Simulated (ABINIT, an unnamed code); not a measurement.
# A GW chain in ABINIT: Ca2H6Ru (Fm-3m), part 3 of 3

How does a plane-wave GW calculation on Ca2H6Ru (Fm-3m) run from the first input to the gap?

ABINIT 10.8.3; LDA and many-body steps on it, plane waves. Known limits of the many-body steps: not at the basis limit; no spin polarisation; d states lean on the start; no spin-orbit coupling; coarse k mesh.

So far. Step 4 (Empty states on the mesh, 2×2×2 mesh, 72 bands): On this mesh the gap is 2.299 eV. Step 5 (Screening, 2×2×2 mesh, 66 bands, screening to 98 eV): Local fields lower ε∞ by 16 %. On a Γ-centred mesh this coarse the value itself is usually too large, while a short band sum pulls it down.

**6. Self-energy, 2×2×2 mesh, 66 bands, screening to 98 eV**

The self-energy is evaluated for the states that the input lists, and the levels follow from it, in one-shot runs by the linearised quasiparticle equation.

This step: G0W0 on LDA, plane waves, norm-conserving pseudopotentials.

The input, run.abi:

```
acell 3*1.0 Angstrom
rprim 
  -0.000000000000 3.596686060000 3.596686060000
  3.596686060000 -0.000000000000 3.596686060000
  3.596686060000 3.596686060000 -0.000000000000
ntypat 3
znucl 20 1 44
natom 9
typat 1 1 2 2 2 2 2 2 3
xred 
  0.750000000000 0.750000000000 0.750000000000
  0.250000000000 0.250000000000 0.250000000000
  0.762900690000 0.762900690000 0.237099310000
  0.237099310000 0.762900690000 0.237099310000
  0.762900690000 0.237099310000 0.237099310000
  0.237099310000 0.237099310000 0.762900690000
  0.762900690000 0.237099310000 0.762900690000
  0.237099310000 0.762900690000 0.762900690000
  0.000000000000 0.000000000000 0.000000000000
pp_dirpath "pseudos"
pseudos "Ca.upf, H.upf, Ru.upf"
ecut 40
ngkpt 2 2 2
nshiftk 1
shiftk 0 0 0
kptopt 1
chksymbreak 0
istwfk *1
occopt 1
irdwfk 1
optdriver 4
nband 66
gwcalctyp 0
ecutsigx 40
symsigma 1
nkptgw 2
kptgw 
  0.5000000000 0.5000000000 0.0000000000
  0.0000000000 0.0000000000 0.0000000000
bdgw 
  20 23
  19 23
ecuteps 3.6
irdscr 1
ppmodel 1
indata_prefix "in"
outdata_prefix "out"
tmpdata_prefix "tmp"
```

Command:

```sh
OMP_NUM_THREADS=1 mpirun -n 4 abinit run.abi > log
```

Numbers of over 12 decimals in the logs are rounded to 6 here.

The log of the run:

```text
.Version 10.8.3 of ABINIT. v10.8.2 released Aug 2026.

 Symmetries : space group Fm -3 m (#225); Bravais cF (face-center cubic)
[... echo of the input left out ...]
== DATASET  1 ==================================================================
-   mpi_nproc: 4, omp_nthreads: 1 (-1 if OMP is not activated)

--- !DatasetInfo
iteration_state: {dtset: 1, }
dimensions: {natom: 9, nkpt: 3, mband: 66, nsppol: 1, nspinor: 1, nspden: 1, mpw: 7640, }
cutoff_energies: {ecut:  40.0, pawecutdg:  -1.0, }
electrons: {nelect:   4.20000000E+01, charge:   0.00000000E+00, occopt:   1.00000000E+00, tsmear:   1.00000000E-02, }

 SIGMA: Calculation of the GW corrections

 Based on a program developped by R.W. Godby, V. Olevano, G. Onida, and L. Reining.
 Incorporated in ABINIT by V. Olevano, G.-M. Rignanese, and M. Torrent.
.Using double precision arithmetic ; gwpc =  8

[... cell and pseudopotentials left out ...]
--------------------------------------------------------------------------------

 ==== K-mesh for the wavefunctions ====
 Number of points in the irreducible wedge :     3
[... list of points left out ...]
 Together with 48 symmetry operations and time-reversal symmetry
 yields     8 points in the full Brillouin Zone.

 ==== Q-mesh for screening function ====
 Number of points in the irreducible wedge :     3
[... list of points left out ...]
 Together with 48 symmetry operations and time-reversal symmetry
 yields     8 points in the full Brillouin Zone.

 vcoul_init : cutoff-mode = AUXILIARY_FUNCTION
 q-points for optical limit:   1
     1)      0.000010    0.000020    0.000030
 setmesh: FFT mesh size selected  =    60x   60x   60
          total number of points  =       216000

 Number of electrons calculated from density =   42.0000; Expected =   42.0000
 average of density, n =  0.066883
 r_s =    1.5283
 omega_plasma =   24.9467 [eV]

 === KS Band Gaps ===
  >>>> For spin  1
   Minimum direct gap =   2.2995 [eV], located at k-point      :   0.5000  0.5000  0.0000
   Fundamental gap    =   2.2995 [eV], Top of valence bands at :   0.5000  0.5000  0.0000
                                       Bottom of conduction at :   0.5000  0.5000  0.0000
 SIGMA fundamental parameters:
 PLASMON POLE MODEL  1
 number of plane-waves for SigmaX                 7631
 number of plane-waves for SigmaC and W            181
 number of plane-waves for wavefunctions          7631
 number of bands                                    66
 number of independent spin polarizations            1
 number of spinorial components                      1
 number of k-points in IBZ                           3
 number of q-points in IBZ                           3
 number of symmetry operations                      48
 number of k-points in BZ                            8
 number of q-points in BZ                            8
 number of frequencies for dSigma/dE                 9
 frequency step for dSigma/dE [eV]                0.25
 number of omega for Sigma on real axis              0
 max omega for Sigma on real axis  [eV]           0.00
 zcut for avoiding poles [eV]                     0.10

 EPSILON^-1 parameters (SCR file):
 dimension of the eps^-1 matrix on file            181
 dimension of the eps^-1 matrix used               181
 number of plane-waves for wavefunctions          7631
 number of bands                                    66
 number of q-points in IBZ                           3
 number of frequencies                               2
 number of real frequencies                          1
 number of imag frequencies                          1

 matrix elements of self-energy operator (all in [eV])

 Perturbative Calculation

--- !SelfEnergy_ee
iteration_state: {dtset: 1, }
kpoint     : [   0.500,    0.500,    0.000, ]
spin       : 1
KS_gap     :    2.300
QP_gap     :    3.520
Delta_QP_KS:    1.220
data: !SigmaeeData |
     Band     E0 <VxcDFT>   SigX SigC(E0)      Z dSigC/dE  Sig(E)    E-E0       E
       20   4.296 -18.712 -21.911   3.993   0.781  -0.280 -18.092   0.620   4.916
       21   4.296 -18.712 -21.911   3.993   0.781  -0.280 -18.092   0.620   4.916
       22   6.595 -15.238 -10.103  -2.885   0.818  -0.223 -13.398   1.841   8.436
       23   7.882 -12.575  -6.177  -3.676   0.827  -0.209 -10.323   2.252  10.134

--- !SelfEnergy_ee
iteration_state: {dtset: 1, }
kpoint     : [   0.000,    0.000,    0.000, ]
spin       : 1
KS_gap     :    4.198
QP_gap     :    6.063
Delta_QP_KS:    1.865
data: !SigmaeeData |
     Band     E0 <VxcDFT>   SigX SigC(E0)      Z dSigC/dE  Sig(E)    E-E0       E
       19   4.169 -18.325 -21.631   3.983   0.781  -0.280 -17.796   0.529   4.698
       20   4.169 -18.325 -21.631   3.983   0.781  -0.280 -17.796   0.529   4.698
       21   4.169 -18.325 -21.631   3.983   0.781  -0.280 -17.796   0.529   4.698
       22   8.367 -15.564  -8.951  -3.669   0.813  -0.230 -13.170   2.394  10.760
       23   8.367 -15.564  -8.951  -3.669   0.813  -0.230 -13.170   2.394  10.760

== END DATASET(S) ==============================================================
================================================================================

 -outvars: echo values of variables after computation  --------
           etotal      0.0000000000E+00
            nband          66
             nkpt           3
          spgroup         225
 [... the other variables as echoed above ...]

 Calculation completed.
```

This step gave:

- G0W0 gap on the points computed: 3.520 eV
- starting gap on the mesh: 2.299 eV
- k of the valence top: 0.5, 0.5, 0
- k of the conduction bottom: 0.5, 0.5, 0
- Z at the valence top: 0.781
- Z at the conduction bottom: 0.818
- least direct G0W0 gap on the computed points: 3.520 eV

The gap on the mesh goes from 2.30 eV to 3.52 eV, a correction of +1.22 eV.

Limits: finite bands, cutoff and mesh; no spin polarisation; d states lean on the start; no spin-orbit coupling; coarse k mesh. v1 is the top filled band, c1 the lowest empty one. The levels before and after the correction (eV, zero at the valence-band top of each column):

```csv
,conduction bottom,valence top
Kohn-Sham,2.30,0.00
G0W0,3.52,0.00
```

```
                       level  energy (eV)
Kohn-Sham  (0.5 0.5 0) v2-v1        0.000
Kohn-Sham     (0.5 0.5 0) c1        2.299
Kohn-Sham     (0.5 0.5 0) c2        3.586
     G0W0  (0.5 0.5 0) v2-v1        0.000
     G0W0     (0.5 0.5 0) c1        3.520
     G0W0     (0.5 0.5 0) c2        5.218
```

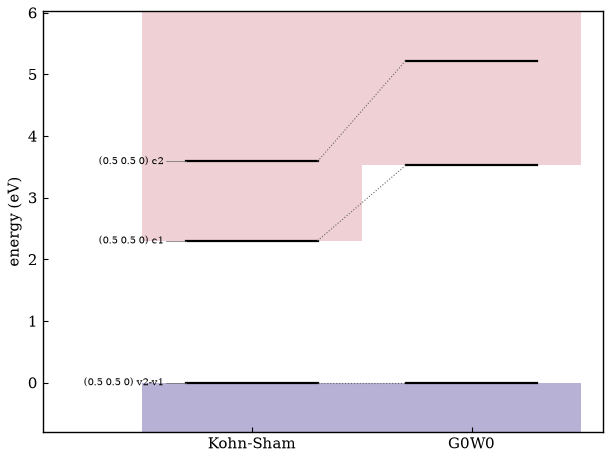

Levels before and after the correction. Shaded: valence and conduction bands.

**8. What came out**

| Quantity | Value |
| --- | --- |
| LDA gap | 2.29 eV, indirect (only 8 meV under the direct gap) |
| G0W0 gap on the mesh | 3.52 eV |
| GW settings | 2×2×2 mesh, 66 bands, screening to 98 eV, Godby-Needs plasmon pole |
| known limits | not at the basis limit; no spin polarisation; d states lean on the start; no spin-orbit coupling; coarse k mesh |

In words: G0W0 moves the gap on the mesh from 2.30 eV to 3.52 eV (+1.22 eV), with Z of 0.78 and 0.82 at the edges. Local fields lower the RPA ε∞ on this mesh from 6.09 to 5.09; a Γ-centred mesh this coarse tends to raise both, most where the direct gap is narrow, while a short band sum lowers them. Only 2 of the mesh's irreducible points were corrected, so a valley elsewhere could overtake. Bands and cutoff are finite, so the gap is not at the basis limit. The miss can reach some tenths of an eV and take either sign; the mesh is an error of its own. In the G0W0 run levels were corrected at 2 k points alone, so a gap called «on the mesh» is the least over those, and an edge elsewhere would be missed. The 2×2×2 mesh is coarse for this cell, which bears on the long-range parts of exchange and screening. The runs have no spin polarisation. For a closed low-spin shell that is the natural state; where a d or f shell is open it is a constraint, and the gap is then not the crystal's own. With d states at the gap, one-shot GW leans hard on its start. The many-body steps are scalar-relativistic: spin-orbit coupling is not in them.

[Paths, hosts, dates, memory and timing lines, banners, echoed tables and standing remarks are left out of the program output.]

[Logs are printed without paths, hosts, clocks, repeated set-up lines and the standing remarks that a program may print on its own settings, such as how far it seeks lower states.]

[Runs of the session that timed out or met a known fault of the program may be left out.]

[Hosts, paths, dates, database ids (printed as entryN), source tags and the programs' standing remarks are cut or masked in the printed files.]

[G0W0 gaps are taken among the corrected bands and points alone; a level outside them can change the order at an edge.]

[Where the unnamed code stands beside ABINIT at settings called matched, ABINIT's density can come from a denser mesh and the files from another edition; pairs whose starting gaps differed by over 0.03 eV were left out, so agreement reads better than it is.]
